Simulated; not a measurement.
# Bands of WSe₂ along high-symmetry lines

Two layers of WSe₂; a = 3.290 Å in the plane. The bands below were computed with PBE and spin–orbit coupling (a plane-wave cutoff of 650 eV and 12 × 12 × 1 k-points). Dots are the computed points. Zero is the top of the valence band.

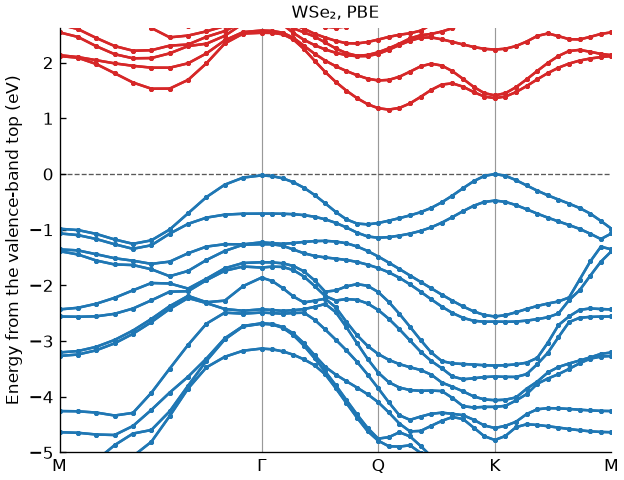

On the lines shown, the highest filled state is at K, the lowest empty one between Q and K (about 9 % of the way from Q). That makes an indirect gap of 1.16 eV. Vertical transitions start at 1.36 eV, at K. PBE as a rule gives too small a gap, so the measured one is probably larger.

Measured cost: 4.8 min on 4 threads of Arm Neoverse V1, shared host (SCF and bands, PBE+D3(BJ), spin-orbit, WSe2, 6 atoms, k-mesh 12×12×1, cutoff 650 eV).
